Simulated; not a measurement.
AlBiS3 (Pm-3m): the Drude term of Re ε in the infrared

Re ε of AlBiS3 (Pm-3m) at low photon energies is read from one computed spectrum; the carriers' damping was typed as γ = 0.1 eV.

Cell: a, b, c = 4.668, 4.668, 4.668 Å (primitive vectors), 5 atoms.

Method: PBE, independent particles, k-mesh 7×7×7 with interpolation inside its cells, Gaussian parameter 0.2 eV.

Launch of the response step: `dft run input.yaml --threads 2 --pin off --max-ram 5120MiB --backend cpu --events-out ev --progress --plain --runs-dir out`. The run took 1.7 min, on 2 threads of Arm Neoverse V1 (shared host).

```tsv
photon energy E (eV)	wavelength (µm)	Re ε
0.25	4.96	?
0.30	4.13	-133.4
0.35	3.54	-96.8
0.40	3.10	-71.3
0.50	2.48	-39.1
0.60	2.07	-20.6
0.70	1.77	-9.2
```

A Drude term over a constant background gives Re ε = ε_b − ωp²/(E² + γ²), linear in 1/(E² + γ²).

Working, on the rows shown:

| x = 1/(E² + γ²) (eV⁻²) | y = Re ε |
| --- | --- |
| 10 | -133.4 |
| 7.54717 | -96.8 |
| 5.88235 | -71.3 |
| 3.84615 | -39.1 |
| 2.7027 | -20.6 |
| 2 | -9.2 |

Means: x̄ = 5.3297, ȳ = -61.733. Σ(x − x̄)(y − ȳ) = -734.3, Σ(x − x̄)² = 47.22. Slope = -734.3 / 47.22 = -15.55; intercept = ȳ − slope · x̄ = 21.142. The line misses the rows shown by at most 0.97.

Problem. Predict the last column of the withheld row from the fit.

Solution. At x = 13.793 the line gives y = -193.34. The run gave -189.2, so the extrapolation is off by 4.1, 2 % of the range in the table.

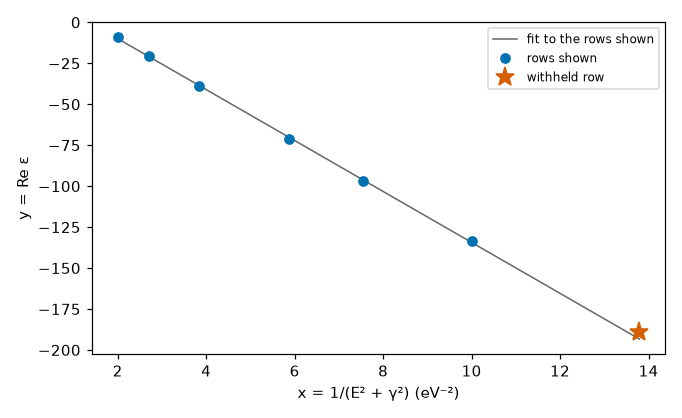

Refitted with all rows, the slope is -15.27 and the intercept 19.927. These give ωp = √(−slope) = 3.91 eV, against 3.91 eV from the program's Fermi-surface sum, and a background ε_b = 19.9 from interband transitions. The structure is a model and need not exist. The values come from a sum over the points of one k-mesh and carry its error, which is largest for Fermi-surface quantities. Spin-orbit coupling is left out.

[Logs are printed without paths, hosts, clocks, repeated set-up lines and the standing remarks that a program may print on its own settings, such as how far it seeks lower states.]
